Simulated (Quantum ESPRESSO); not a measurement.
# Collinear magnetic orders of SrMn2As2 with Quantum ESPRESSO, part 2 of 2

Does SrMn2As2 prefer parallel or opposed moments, or none?

Quantum ESPRESSO 7.5; LDA; plane waves with GBRV 1.5 LDA potentials, no spin-orbit coupling.

So far, absolute magnetization (μB): step 2 (run 1 (ferro ++)) 5.88.

### Step 3. Start 2: antiferro +−

The input, pw.in:

```
&CONTROL
  calculation = 'scf'
  prefix = 'pwscf'
  outdir = './tmp'
  pseudo_dir = './pseudo'
  disk_io = 'nowf'
/
&SYSTEM
  ibrav = 0
  nat = 5
  ntyp = 4
  ecutwfc = 50
  ecutrho = 350
  nbnd = 34
  occupations = 'smearing'
  smearing = 'fd'
  degauss = 0.00999582
  nspin = 2
  starting_magnetization(1) = 0
  starting_magnetization(2) = 0.2333
  starting_magnetization(3) = -0.2333
  starting_magnetization(4) = 0
/
&ELECTRONS
  conv_thr = 1d-08
  electron_maxstep = 150
  mixing_beta = 0.3
/
ATOMIC_SPECIES
Sr     87.6200 sr_lda_v1.uspp.F.UPF
Mn1    54.9380 mn_lda_v1.5.uspp.F.UPF
Mn2    54.9380 mn_lda_v1.5.uspp.F.UPF
As     74.9216 as_lda_v1.uspp.F.UPF
CELL_PARAMETERS angstrom
   4.0763099881    0.0000000000    0.0000000000
  -2.0381549941    3.5301880034    0.0000000000
   0.0000000000    0.0000000000    7.3514670000
ATOMIC_POSITIONS crystal
Sr      0.0000000000    0.0000000000    0.0000000000
Mn1     0.6666666700    0.3333333300    0.3876830000
Mn2     0.3333333300    0.6666666700    0.6123170000
As      0.6666666700    0.3333333300    0.7179570000
As      0.3333333300    0.6666666700    0.2820430000
K_POINTS automatic
8 8 4 0 0 0
```

Command:

```console
> OMP_NUM_THREADS=1 mpirun -n 4 pw.x -nk 4 -in pw.in > pw.out
```

What it wrote:

```text
[banner, memory and clock lines left out]
Program PWSCF v.7.5 starts

     Message from routine setup:
     using ibrav=0 with symmetry is DISCOURAGED, use correct ibrav instead

     bravais-lattice index     =            0
     lattice parameter (alat)  =       7.7031  a.u.
     unit-cell volume          =     713.8972 (a.u.)^3
     number of atoms/cell      =            5
     number of atomic types    =            4
     number of electrons       =        50.00
     number of Kohn-Sham states=           34
     kinetic-energy cutoff     =      50.0000  Ry
     charge density cutoff     =     350.0000  Ry
     scf convergence threshold =      1.0E-08
     mixing beta               =       0.3000
     number of iterations used =            8  plain     mixing
     Exchange-correlation= SLA  PZ   NOGX NOGC
                           (   1   1   0   0   0   0   0)

     celldm(1)=   7.703109  celldm(2)=   0.000000  celldm(3)=   0.000000
     celldm(4)=   0.000000  celldm(5)=   0.000000  celldm(6)=   0.000000

     crystal axes: (cart. coord. in units of alat)
               a(1) = (   1.000000   0.000000   0.000000 )
               a(2) = (  -0.500000   0.866025   0.000000 )
               a(3) = (   0.000000   0.000000   1.803461 )

     reciprocal axes: (cart. coord. in units 2 pi/alat)
               b(1) = (  1.000000  0.577350 -0.000000 )
               b(2) = (  0.000000  1.154701  0.000000 )
               b(3) = (  0.000000 -0.000000  0.554489 )

     PseudoPot. # 1 for Sr read from file:
     sr_lda_v1.uspp.F.UPF
     Pseudo is Ultrasoft + core correction, Zval = 10.0

     PseudoPot. # 2 for Mn read from file:
     mn_lda_v1.5.uspp.F.UPF
     Pseudo is Ultrasoft + core correction, Zval = 15.0

     PseudoPot. # 3 for Mn read from file:
     mn_lda_v1.5.uspp.F.UPF
     Pseudo is Ultrasoft + core correction, Zval = 15.0

     PseudoPot. # 4 for As read from file:
     as_lda_v1.uspp.F.UPF
     Pseudo is Ultrasoft + core correction, Zval =  5.0

     atomic species   valence    mass     pseudopotential
     Sr               10.00    87.62000     Sr( 1.00)
     Mn1              15.00    54.93800     Mn( 1.00)
     Mn2              15.00    54.93800     Mn( 1.00)
     As                5.00    74.92160     As( 1.00)

     Starting magnetic structure
     atomic species   magnetization
     Sr              0.000
     Mn1             0.233
     Mn2            -0.233
     As              0.000

      6 Sym. Ops. (no inversion) found

   Cartesian axes

     site n.     atom                  positions (alat units)
         1        Sr     tau(   1) = (   0.0000000   0.0000000   0.0000000  )
         2        Mn1    tau(   2) = (   0.5000000   0.2886751   0.6991713  )
         3        Mn2    tau(   3) = (  -0.0000000   0.5773503   1.1042900  )
         4        As     tau(   4) = (   0.5000000   0.2886751   1.2948076  )
         5        As     tau(   5) = (  -0.0000000   0.5773503   0.5086536  )

     number of k points=    35  Fermi-Dirac smearing, width (Ry)=  0.0100
                       cart. coord. in units 2pi/alat
        k(    1) = (   0.0000000   0.0000000   0.0000000), wk =   0.0039062
        k(    2) = (   0.0000000   0.0000000   0.1386223), wk =   0.0078125
        k(    3) = (   0.0000000   0.0000000  -0.2772447), wk =   0.0039062
        k(    4) = (   0.0000000   0.1443376   0.0000000), wk =   0.0234375
        k(    5) = (   0.0000000   0.1443376   0.1386223), wk =   0.0234375
        [... 30 further k-points ...]

     Dense  grid:    78887 G-vectors     FFT dimensions: (  45,  45,  90)

     Smooth grid:    34185 G-vectors     FFT dimensions: (  36,  36,  64)

     Check: negative core charge=   -0.000005
     Generating pointlists ...
     new r_m :   0.3174 (alat units)  2.4450 (a.u.) for type    1
     new r_m :   0.2457 (alat units)  1.8927 (a.u.) for type    2
     new r_m :   0.2457 (alat units)  1.8927 (a.u.) for type    3
     new r_m :   0.2457 (alat units)  1.8927 (a.u.) for type    4

     Initial potential from superposition of free atoms

     starting charge      48.9724, renormalised to      50.0000

     negative rho (up, down):  3.177E-02 3.177E-02
     Starting wfcs are   47 randomized atomic wfcs

     Self-consistent Calculation

     iteration #  1     ecut=    50.00 Ry     beta= 0.30
     Davidson diagonalization with overlap
     ethr =  1.00E-02,  avg # of iterations =  2.0

     negative rho (up, down):  3.151E-02 3.151E-02

     total energy              =    -572.11839371 Ry
     estimated scf accuracy    <       1.28456439 Ry

     total magnetization       =    -0.00 Bohr mag/cell
     absolute magnetization    =     6.74 Bohr mag/cell

     iteration #  2     ecut=    50.00 Ry     beta= 0.30
     Davidson diagonalization with overlap
     ethr =  2.57E-03,  avg # of iterations =  2.0

     negative rho (up, down):  3.148E-02 3.148E-02

     total energy              =    -572.23094207 Ry
     estimated scf accuracy    <       0.68201661 Ry

     total magnetization       =    -0.00 Bohr mag/cell
     absolute magnetization    =     6.36 Bohr mag/cell

     [... further iterations left out ...]

     iteration # 17     ecut=    50.00 Ry     beta= 0.30
     Davidson diagonalization with overlap
     ethr =  3.09E-11,  avg # of iterations =  1.3

     negative rho (up, down):  3.201E-02 3.201E-02

     total energy              =    -572.36599666 Ry
     estimated scf accuracy    <       0.00000001 Ry

     total magnetization       =     0.00 Bohr mag/cell
     absolute magnetization    =     7.06 Bohr mag/cell

     iteration # 18     ecut=    50.00 Ry     beta= 0.30
     Davidson diagonalization with overlap
     ethr =  2.10E-11,  avg # of iterations =  1.6

     negative rho (up, down):  3.201E-02 3.201E-02

     Magnetic moment per site  (integrated on atomic sphere of radius R)
     atom   1 (R=0.317)  charge=  8.1415  magn= -0.0000
     atom   2 (R=0.246)  charge= 13.0944  magn=  3.0855
     atom   3 (R=0.246)  charge= 13.0944  magn= -3.0855
     atom   4 (R=0.246)  charge=  2.7307  magn=  0.0142
     atom   5 (R=0.246)  charge=  2.7307  magn= -0.0142

     End of self-consistent calculation

     [... lines left out ...]
     the Fermi energy is     9.4288 ev

!    total energy              =    -572.36599666 Ry
     estimated scf accuracy    <          3.3E-10 Ry
     smearing contrib. (-TS)   =      -0.01256400 Ry
     internal energy E=F+TS    =    -572.35343266 Ry

     The total energy is F=E-TS. E is the sum of the following terms:
     one-electron contribution =    -359.29790225 Ry
     hartree contribution      =     196.37229803 Ry
     xc contribution           =    -133.18465857 Ry
     ewald contribution        =    -276.24316987 Ry

     total magnetization       =     0.00 Bohr mag/cell
     absolute magnetization    =     7.06 Bohr mag/cell

     convergence has been achieved in  18 iterations
```

Elapsed: 94 s, on 4 MPI ranks of Intel Xeon 6975P-C (Granite Rapids), shared host; peak memory 0.81 GiB.

Spin moment in the atom's sphere by atom:

| atom | spin moment in the atom's sphere (μB) |
| --- | --- |
| Sr1 | 0.00 |
| Mn2 | 3.09 |
| Mn3 | -3.09 |
| As4 | 0.01 |
| As5 | -0.01 |

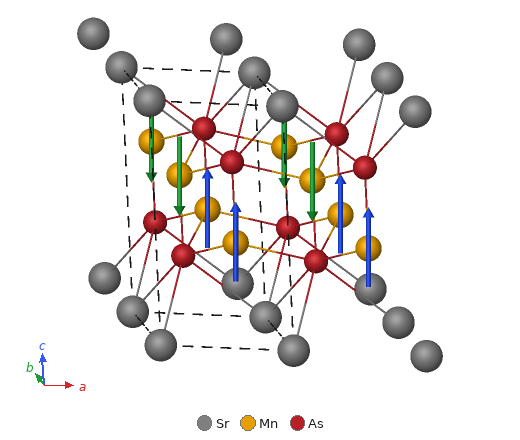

Spin moment in the atom's sphere as arrows, the longest 3.09 μB. Up and down stand for the sign. Arrows give size and sign along the axis of quantisation, drawn up and down the page. The two directions have two colours. Bonds to atoms that aren't drawn are left out. 2×2×1 cells are drawn. Some periodic images of atoms are drawn too.

Read from the output:

```
smearing term TS       : 0.1709 eV
magnetization          : 0 μB
absolute magnetization : 7.063 μB
final state            : antiferromagnetic
```

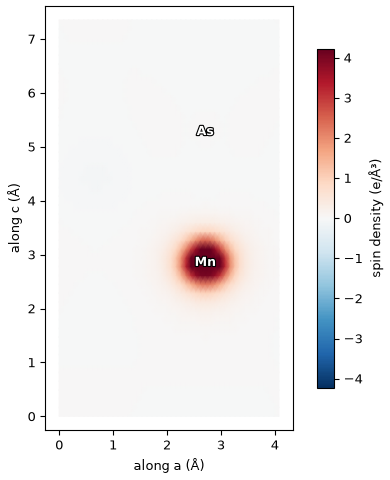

Spin density in the ac plane at fractional y = 0.333, with atoms of Mn and As within 0.2 Å of it.

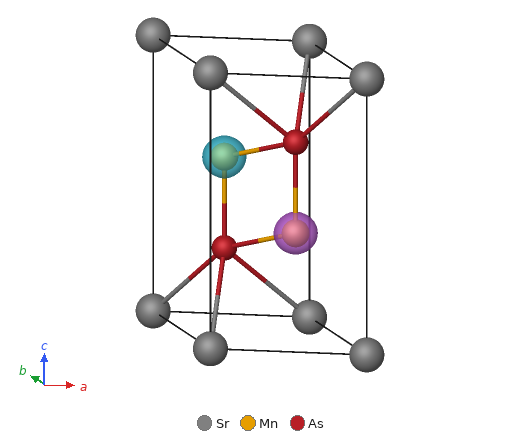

Surfaces of spin density = ±1.1 e/Å³, which hold about 50 % of the integral of its size. The two colours are the two signs. Bonds to atoms that aren't drawn are left out.

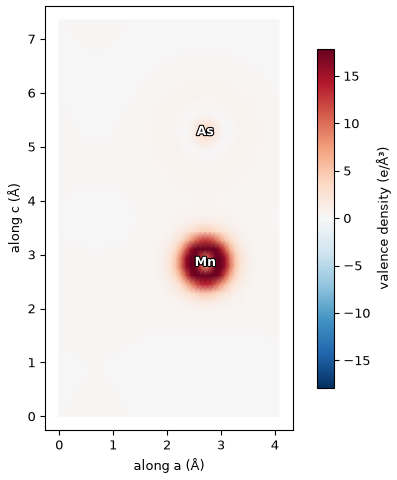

Valence density in the ac plane at fractional y = 0.333, with atoms of Mn and As within 0.2 Å of it. It is the smooth field of the valence electrons, not physical close to the nuclei.

### Step 4. Run 3 (no spin polarisation)

The input, pw.in:

```
&CONTROL
  calculation = 'scf'
  prefix = 'pwscf'
  outdir = './tmp'
  pseudo_dir = './pseudo'
  disk_io = 'nowf'
/
&SYSTEM
  ibrav = 0
  nat = 5
  ntyp = 3
  ecutwfc = 50
  ecutrho = 350
  nbnd = 34
  occupations = 'smearing'
  smearing = 'fd'
  degauss = 0.00999582
/
&ELECTRONS
  conv_thr = 1d-08
  electron_maxstep = 150
  mixing_beta = 0.3
/
ATOMIC_SPECIES
Sr     87.6200 sr_lda_v1.uspp.F.UPF
Mn     54.9380 mn_lda_v1.5.uspp.F.UPF
As     74.9216 as_lda_v1.uspp.F.UPF
CELL_PARAMETERS angstrom
   4.0763099881    0.0000000000    0.0000000000
  -2.0381549941    3.5301880034    0.0000000000
   0.0000000000    0.0000000000    7.3514670000
ATOMIC_POSITIONS crystal
Sr      0.0000000000    0.0000000000    0.0000000000
Mn      0.6666666700    0.3333333300    0.3876830000
Mn      0.3333333300    0.6666666700    0.6123170000
As      0.6666666700    0.3333333300    0.7179570000
As      0.3333333300    0.6666666700    0.2820430000
K_POINTS automatic
8 8 4 0 0 0
```

What it wrote:

```text
     [... lines left out ...]
Program PWSCF v.7.5 starts
     [... lines left out ...]
     number of atoms/cell      =            5
     [... lines left out ...]
     number of electrons       =        50.00
     number of Kohn-Sham states=           34
     kinetic-energy cutoff     =      50.0000  Ry
     charge density cutoff     =     350.0000  Ry
     scf convergence threshold =      1.0E-08
     [... lines left out ...]
     12 Sym. Ops., with inversion, found
     [... lines left out ...]
     number of k points=    35  Fermi-Dirac smearing, width (Ry)=  0.0100
     [... lines left out ...]
     iteration # 12     ecut=    50.00 Ry     beta= 0.30
     [... lines left out ...]
     the Fermi energy is     9.1473 ev
!    total energy              =    -572.28873302 Ry
     estimated scf accuracy    <          9.7E-09 Ry
     smearing contrib. (-TS)   =      -0.03659416 Ry
     [... lines left out ...]
     convergence has been achieved in  12 iterations
```

Elapsed: 37 s, on 4 MPI ranks; peak memory 0.51 GiB.

This step gave:

```yaml
smearing_term_ts: 0.4979 eV
final_state: non-magnetic (no spin polarisation)
```

### Step 5. Ranking

An order is kept where moments of 0.15 μB or more survive with the typed signs; meshes match where a doubled cell samples the same k points as the first cell.

Orders:

| start | final state | typed order kept | energy over the lowest (meV a seeded atom) | largest site moment (μB) | net moment (μB a cell of the first run) | mesh matched | CPU time (s) |
| --- | --- | --- | --- | --- | --- | --- | --- |
| ferro ++ | ferromagnetic | yes | 179.1 | 2.565 | 5.402 | yes | 308 |
| antiferro +- | antiferromagnetic | yes | 0 | 3.086 | 0 | yes | 375.1 |
| no spin polarisation | non-magnetic | - | 525.6 | 0 | 0 | yes | 143.6 |

### Step 6. Summary of results

```json
{"lowest state found": "antiferromagnetic (from antiferro +-)", "largest site moment": "3.09 μB", "next state with moments": "ferromagnetic, 179 meV a seeded atom higher", "state without moments": "526 meV a seeded atom higher"}
```

What this shows: The smearing terms TS of the orders run from 85 to 143 meV a seeded atom, so the differences would change at a smaller width: an order with a larger TS is lowered more by the smearing. This is the lowest of 3 collinear or spinless starts, no proof of the ground state. A computed site moment is spin alone and hangs on the region that is counted: the program's spheres do not touch and miss the tail of the moment. Measured moments hold any orbital part as well, and belong to the order of the sample, which need not be the order of this run. Energies are free energies at an electronic temperature of 1580 K, which lowers moments and differences where the moments are itinerant.

Computed beside measured:

| quantity | measured | in the sphere |
| --- | --- | --- |
| moment (Mn) (μB) | 3.6 | 3.09 (-14.3 %) |

Measured values from arxiv:2112.00836 (2021).

Verdict: The moment is off by -14.3 %. No cell relaxation is part of this session.

[Logs and program files are shortened in this print: banners, set-up blocks, solver, clock and traceback lines can be left out without a mark of their own.]

[Logs are printed without paths, hosts, clocks, repeated set-up lines and the standing remarks that a program may print on its own settings, such as how far it seeks lower states.]

[Hosts, paths, dates, database ids (printed as entryN), source tags and the programs' standing remarks are cut or masked in the printed files.]

[Where a cell is said to come from a database of computed structures, the database is the Materials Project.]
